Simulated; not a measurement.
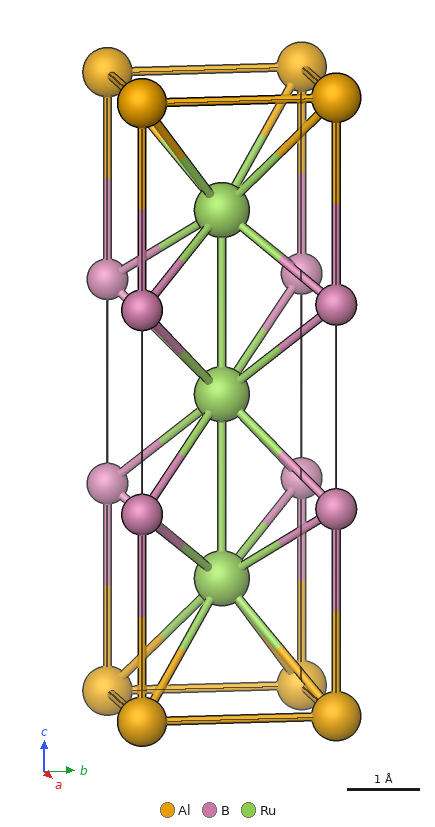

Shown here is a ball-and-stick view of the crystal, taken slightly off an axis. The wireframe shows the conventional unit cell. Cell: a = 2.76 Å, b = 2.76 Å, c = 8.76 Å, α = 90.00°, β = 90.00°, γ = 90.00°.

The initial geometry was a structure type filled with these elements by a generator (whether the compound takes this form wasn't checked). Earlier steps of the study may have refined or changed the cell and positions. The program was used for an electronic-structure calculation on it.

Question: What structure is drawn here?

Answer: The structure is one of AlB2Ru3. The structure has P4/mmm (No. 123) symmetry and a primitive tetragonal lattice. One cell contains 1 Al, 2 B, 3 Ru, 6 atoms in all. Each Al atom is coordinated by eight Ru, four Al and two B (about 2.6 Å to Ru, 2.8 Å to Al, 2.9 Å to B). B bonds to eight Ru and one Al (about 2.3 to 2.4 Å to Ru, 2.9 Å to Al). Ru takes two kinds of site: 2h with four Al, four B and one Ru (about 2.6 Å to Al, 2.3 Å to B, 2.6 Å to Ru); 1d with eight B and two Ru (about 2.4 Å to B, 2.6 Å to Ru). Not all metal-metal contacts are counted. The bonds build a three-dimensional framework.

Electronic-structure method: DFT PBE, scalar-relativistic, plane waves, PAW. Parameters: a kinetic-energy cutoff of 420 eV, a 14×14×6 k-point grid, Gaussian smearing of 0.1 eV, no spin polarisation.

Question: Does it come out as a metal, or with a gap?

Answer: A metal: bands cross the Fermi level.

Question: How charged are the atoms, by the Bader scheme?

Answer: Al +1.83 e; B -0.04 e; Ru -0.93 to +0.09 e.

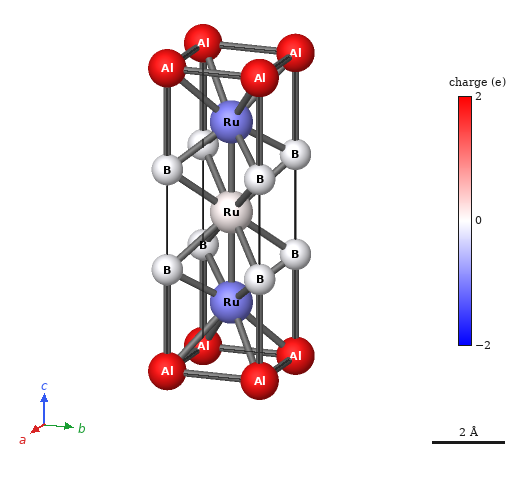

The atoms coloured by those charges. The run's cell of 6 atoms is drawn.

Question: Has the structure come to rest?

Answer: Yes. All forces vanish to within 0.01 eV/Å. The pressure is 0.0 GPa, close to zero.
